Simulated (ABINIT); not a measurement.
**A GW chain in ABINIT: Mg2Ge (Fm-3m)**

Wanted: ground state, empty states, screening and self-energy for Mg2Ge (Fm-3m).

Method: PBE and many-body steps on it, plane waves, in ABINIT 10.8.3.

The database entry behind the starting cell differs from later determinations by our own check (0.1 to 0.3 % short, probably kX units), so it need not match the best structure at ambient conditions.

## Step 1: Set-up

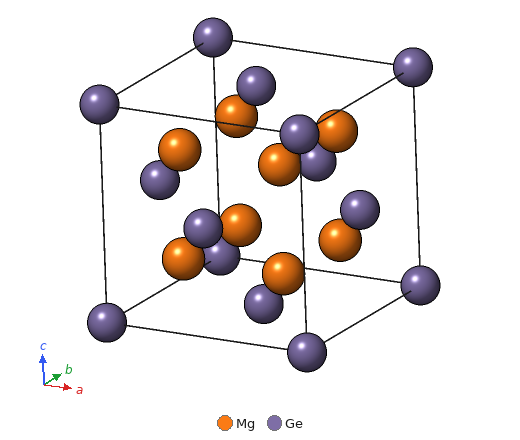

The starting structure, seen slightly off an axis (magnesium orange, germanium purple). This picture shows the conventional cell, with its axes. Some periodic images of atoms are drawn too.

The cell and positions come from the Crystallography Open Database and are kept as given unless a step says otherwise.

## Step 2: Ground state

This step: ABINIT 10.8.3; DFT, PBE, plane waves, norm-conserving pseudopotentials.

The ground-state density comes first.

run.abi

```
acell 3*1.0 Angstrom
rprim 
  -0.000000000000 3.189000000000 3.189000000000
  3.189000000000 -0.000000000000 3.189000000000
  3.189000000000 3.189000000000 -0.000000000000
ntypat 2
znucl 12 32
natom 3
typat 1 1 2
xred 
  0.250000000000 0.250000000000 0.250000000000
  0.750000000000 0.750000000000 0.750000000000
  0.000000000000 0.000000000000 0.000000000000
pp_dirpath "pseudos"
pseudos "Mg.upf, Ge.upf"
ecut 56
ngkpt 6 6 6
nshiftk 1
shiftk 0 0 0
kptopt 1
chksymbreak 0
nband 26
occopt 1
tolvrs 1e-10
nstep 60
prtwf 0
optforces 0
optstress 0
indata_prefix "in"
outdata_prefix "out"
tmpdata_prefix "tmp"
```

Launch:

```bash
$ OMP_NUM_THREADS=1 mpirun -n 4 abinit run.abi > log
```

Numbers of over 12 decimals in the logs are rounded to 6 here.

The log of the run:

```text
.Version 10.8.3 of ABINIT. v10.8.2 released Aug 2026.

 Symmetries : space group Fm -3 m (#225); Bravais cF (face-center cubic)
================================================================================
 Values of the parameters that define the memory need of the present run
     intxc =       0    ionmov =       0      iscf =       7    lmnmax =       6
     lnmax =       6     mgfft =      60  mpssoang =       3    mqgrid =    3001
     natom =       3  nloc_mem =       1    nspden =       1   nspinor =       1
    nsppol =       1      nsym =      48    n1xccc =    2501    ntypat =       2
    occopt =       1   xclevel =       2
-    mband =          26        mffmem =           1         mkmem =           4
       mpw =        8800          nfft =      216000          nkpt =          16
================================================================================
  Rough estimation (10% accuracy) of disk space for files :
================================================================================

--------------------------------------------------------------------------------
------------- Echo of variables that govern the present computation ------------
--------------------------------------------------------------------------------
 -outvars: echo values of preprocessed input variables --------
            acell      1.8897261259E+00  1.8897261259E+00  1.8897261259E+00 Bohr

      chksymbreak           0
             ecut      5.60000000E+01 Hartree
-          fftalg         312

              ixc     -101130
              kpt      0.00000000E+00  0.00000000E+00  0.00000000E+00
                       1.66666667E-01  0.00000000E+00  0.00000000E+00
                       3.33333333E-01  0.00000000E+00  0.00000000E+00
                       5.00000000E-01  0.00000000E+00  0.00000000E+00
                       1.66666667E-01  1.66666667E-01  0.00000000E+00
                       3.33333333E-01  1.66666667E-01  0.00000000E+00
                       5.00000000E-01  1.66666667E-01  0.00000000E+00
                      -3.33333333E-01  1.66666667E-01  0.00000000E+00
                      -1.66666667E-01  1.66666667E-01  0.00000000E+00
   [... 5 further rows ...]
                      -3.33333333E-01  3.33333333E-01  1.66666667E-01
                      -3.33333333E-01  5.00000000E-01  1.66666667E-01
         kptrlatt        6    0    0      0    6    0      0    0    6
          kptrlen      5.11351618E+01
P           mkmem           4
            natom           3
            nband          26
            ngfft          60      60      60
             nkpt          16
            nstep          60
             nsym          48
           ntypat           2
              occ      2.000000  2.000000  2.000000  2.000000  2.000000  2.000000
                       2.000000  2.000000  2.000000  2.000000  2.000000  2.000000
                       2.000000  2.000000  2.000000  2.000000  2.000000  2.000000
                       2.000000  2.000000  2.000000  0.000000  0.000000  0.000000
                       0.000000  0.000000
        optforces           0
        optstress           0
            prtwf           0
            rprim     -0.0000000000E+00  3.1890000000E+00  3.1890000000E+00
[...]
spgroup         225

           tolvrs      1.00000000E-10

             xred      2.5000000000E-01  2.5000000000E-01  2.5000000000E-01
[...]
znucl       12.00000   32.00000

================================================================================

 chkinp: Checking input parameters for consistency.

================================================================================
== DATASET  1 ==================================================================
-   mpi_nproc: 4, omp_nthreads: 1 (-1 if OMP is not activated)

--- !DatasetInfo
iteration_state: {dtset: 1, }
dimensions: {natom: 3, nkpt: 16, mband: 26, nsppol: 1, nspinor: 1, nspden: 1, mpw: 8800, }
cutoff_energies: {ecut:  56.0, pawecutdg:  -1.0, }
electrons: {nelect:   4.20000000E+01, charge:   0.00000000E+00, occopt:   1.00000000E+00, tsmear:   1.00000000E-02, }

 Real(R)+Recip(G) space primitive vectors, cartesian coordinates (Bohr,Bohr^-1):
 R(1)=  0.0000000  6.0263366  6.0263366  G(1)= -0.0829691  0.0829691  0.0829691
 R(2)=  6.0263366  0.0000000  6.0263366  G(2)=  0.0829691 -0.0829691  0.0829691
 R(3)=  6.0263366  6.0263366  0.0000000  G(3)=  0.0829691  0.0829691 -0.0829691
 Unit cell volume ucvol=  4.3771372E+02 bohr^3
 Angles (23,13,12)=  6.00000000E+01  6.00000000E+01  6.00000000E+01 degrees

 getcut: wavevector=  0.0000  0.0000  0.0000  ngfft=  60  60  60
         ecut(hartree)=     56.000   => boxcut(ratio)=   2.08989

--- Pseudopotential description ------------------------------------------------
- Mg Generated using ONCVPSP code by D. R. Hamann
- 12.00000  10.00000  171031                  znucl, zion, pspdat
12 -101130 1 -1 1510                          pspcod,pspxc,lmax,lloc,mmax
     nproj     2     2     0
  pspatm : epsatm=    9.22893308
         --- l  ekb(1:nproj) -->
[...]
pspatm: atomic psp has been read  and splines computed

- Ge Generated using ONCVPSP code by D. R. Hamann
- 32.00000  22.00000  171031                  znucl, zion, pspdat
12 -101130 2 -1 1560                          pspcod,pspxc,lmax,lloc,mmax
     nproj     2     2     2
  pspatm : epsatm=   22.66992952
         --- l  ekb(1:nproj) -->
[...]
pspatm: atomic psp has been read  and splines computed

   1.72736742E+03                                ecore*ucvol(ha*bohr**3)
--------------------------------------------------------------------------------

_setup2: Arith. and geom. avg. npw (full set) are    8762.319    8762.309

================================================================================

--- !BeginCycle
iteration_state: {dtset: 1, }
solver: {iscf: 7, nstep: 60, nline: 4, wfoptalg: 0, }
tolerances: {tolvrs: 1.00E-10, }

     iter   Etot(hartree)      deltaE(h)  residm     vres2
 ETOT  1  -396.34604057274    -3.963E+02 1.095E+00 7.244E+02
 ETOT  2  -398.15824151621    -1.812E+00 6.790E-02 3.170E+03
 ETOT  3  -398.40252668550    -2.443E-01 2.405E-03 7.375E+02
 ETOT  4  -398.46453849185    -6.201E-02 2.542E-03 1.987E+01
 ETOT  5  -398.46673724359    -2.199E-03 1.639E-04 1.036E+00
 ETOT  6  -398.46681082964    -7.359E-05 5.542E-05 1.568E-03
 ETOT  7  -398.46681079152     3.812E-08 1.483E-05 1.677E-03
 ETOT  8  -398.46681091352    -1.220E-07 6.978E-05 1.583E-04
 ETOT  9  -398.46681092772    -1.420E-08 8.669E-06 1.421E-05
 ETOT 10  -398.46681092891    -1.189E-09 1.243E-04 6.470E-08
 ETOT 11  -398.46681092888     3.348E-11 1.203E-05 6.753E-10
 ETOT 12  -398.46681092887     1.876E-12 1.801E-04 3.408E-12

 At SCF step   12       vres2   =  3.41E-12 < tolvrs=  1.00E-10 =>converged.

--- !ResultsGS
iteration_state: {dtset: 1, }
comment   : Summary of ground state results
lattice_vectors:
- [ -0.0000000,   6.0263366,   6.0263366, ]
- [  6.0263366,  -0.0000000,   6.0263366, ]
- [  6.0263366,   6.0263366,  -0.0000000, ]
lattice_lengths: [   8.52253,    8.52253,    8.52253, ]
lattice_angles: [ 60.000,  60.000,  60.000, ] # degrees, (23, 13, 12)
lattice_volume:   4.3771372E+02
convergence: {deltae:  1.876E-12, res2:  3.408E-12, residm:  1.801E-04, diffor:  0.000E+00, }
etotal    :  -3.98466811E+02
entropy   :   0.00000000E+00
fermie    :   1.82424901E-01
cartesian_stress_tensor: null
pressure_GPa: null
xred      :
- [  2.5000E-01,   2.5000E-01,   2.5000E-01, Mg]
- [  7.5000E-01,   7.5000E-01,   7.5000E-01, Mg]
- [  0.0000E+00,   0.0000E+00,   0.0000E+00, Ge]
cartesian_forces: null
force_length_stats: {min: null, max: null, mean: null, }

 Integrated electronic density in atomic spheres:
 ------------------------------------------------
 Atom  Sphere_radius  Integrated_density
[...]
2        2.00000          8.29504452
    3        2.00000         19.57767698
================================================================================

 ----iterations are completed or convergence reached----

 Mean square residual over all n,k,spin=   43.580E-08; max=  18.006E-05
 reduced coordinates (array xred) for    3 atoms
       0.250000000000      0.250000000000      0.250000000000
       0.750000000000      0.750000000000      0.750000000000
       0.000000000000      0.000000000000      0.000000000000
 rms dE/dt=  0.0000E+00; max dE/dt=  0.0000E+00; dE/dt below (all hartree)
    1       0.000000000000      0.000000000000      0.000000000000
    2       0.000000000000      0.000000000000      0.000000000000
    3       0.000000000000      0.000000000000      0.000000000000

 cartesian coordinates (angstrom) at end:
    1      1.594500     1.594500     1.594500
    2      4.783500     4.783500     4.783500
    3      0.000000     0.000000     0.000000
 length scales=  1.889726125908  1.889726125908  1.889726125908 bohr
              =  1.000000000000  1.000000000000  1.000000000000 angstroms
 prteigrs : about to open file out_EIG
 Fermi (or HOMO) energy (hartree) =   0.18242   Average Vxc (hartree)=  -0.34152
 Eigenvalues (hartree) for nkpt=  16  k points:
 kpt#   1, nband= 26, wtk=  0.00463, kpt=  0.0000  0.0000  0.0000 (reduced coord)
  -5.80048   -3.85741   -3.85741   -3.85741   -2.61608   -2.61597   -1.39517   -1.39517
  -1.39517   -1.39467   -1.39467   -1.39467   -0.68688   -0.68688   -0.68688   -0.68622
  -0.68622   -0.17647    0.18242    0.18242    0.18242    0.22084    0.28571    0.28571
   0.28571    0.40768
 prteigrs : prtvol=0 or 1, do not print more k-points.

--- !EnergyTerms
iteration_state     : {dtset: 1, }
comment             : Components of total free energy in Hartree
kinetic             :  2.01821718366812E+02
hartree             :  1.73734337201377E+02
xc                  : -4.34315208201681E+01
Ewald energy        : -1.68414749635494E+02
psp_core            :  3.94634062563900E+00
local_psp           : -4.57915678571502E+02
non_local_psp       : -1.08207258095538E+02
total_energy        : -3.98466810928874E+02
total_energy_eV     : -1.08428342983899E+04
band_energy         : -6.85278606351401E+01

== END DATASET(S) ==============================================================
================================================================================

 -outvars: echo values of variables after computation  --------
           etotal     -3.9846681093E+02
            nband          26
             nkpt          16
          spgroup         225
 [... the other variables as echoed above ...]

 Calculation completed.
```

Elapsed: 28 s, on 4 MPI ranks of Intel Xeon 6975P-C (Granite Rapids), shared host; peak memory 0.52 GiB.

Numbers from this step:

```
total energy               : -10842.8343 eV
gap                        : 0.1350 eV
k of the valence top       : 0, 0, 0
k of the conduction bottom : 0.5, 0.5, 0
least direct gap           : 1.045 eV
```

The gap is indirect, with the least direct gap 0.91 eV higher.

[end of part 1 of 3]

[Paths, hosts, dates, memory and timing lines, banners, echoed tables and standing remarks are left out of the program output.]

[Logs are printed without paths, hosts, clocks, repeated set-up lines and the standing remarks that a program may print on its own settings, such as how far it seeks lower states.]

[Runs of the session that timed out or met a known fault of the program may be left out.]

[Hosts, paths, dates, database ids (printed as entryN), source tags and the programs' standing remarks are cut or masked in the printed files.]

[G0W0 gaps are taken among the corrected bands and points alone; a level outside them can change the order at an edge.]

[Where the unnamed code stands beside ABINIT at settings called matched, ABINIT's density can come from a denser mesh and the files from another edition; pairs whose starting gaps differed by over 0.03 eV were left out, so agreement reads better than it is.]
